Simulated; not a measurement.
# ε₂ of MgI₂: PBE, LDA and r²SCAN compared

MgI₂, trigonal, space group P3̄m1 (No. 164), with a = 4.140 Å and c = 6.880 Å. The same cell was run with PBE, LDA and r²SCAN on 9 × 9 × 4 k-points, from independent transitions between the bands. The plot shows ε₂ for a field along the optic axis.

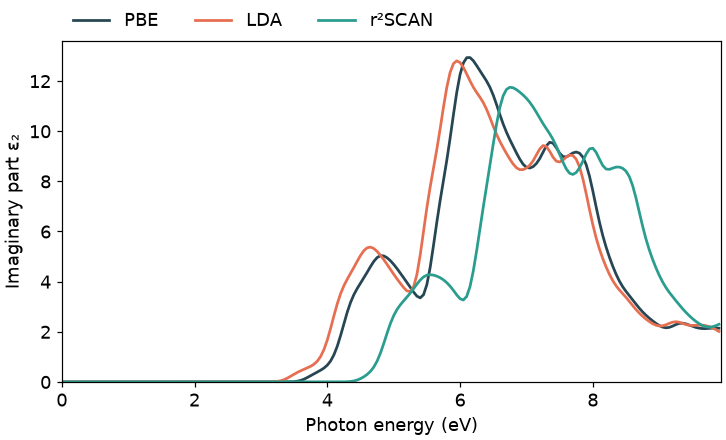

```
functional  smallest vertical gap (eV)  ε∞, field along the optic axis  one peak of ε₂ (eV)
       PBE                        3.64                            4.93                  6.1
       LDA                        3.37                            5.12                  6.0
    r²SCAN                        4.46                            4.40                  6.8
```

r²SCAN opens the widest vertical gap, 4.46 eV, 1.09 eV more than LDA, and has the lowest ε∞. Moved up by 0.85 eV, the curve of LDA stays within 10 % of the tallest peak from that of r²SCAN. Small bumps can be left over from the k-mesh. The attraction between electron and hole is left out; it would move strength to lower energies. Local fields are left out. All of these functionals as a rule give too small a gap. Spin–orbit coupling, sizeable for I, isn't included.

Values given without a source come from calculations.

What the underlying runs cost (SCF and optical response, MgI2, 3 atoms, k-mesh 6×6×4, dense mesh 9×9×4), all on 4 threads of Arm Neoverse V1, shared host:

| level | cutoff | wall time |
| --- | --- | --- |
| PBE | 420 eV | 39 s |
| LDA | 420 eV | 39 s |
| r2SCAN | 500 eV | 67 s |
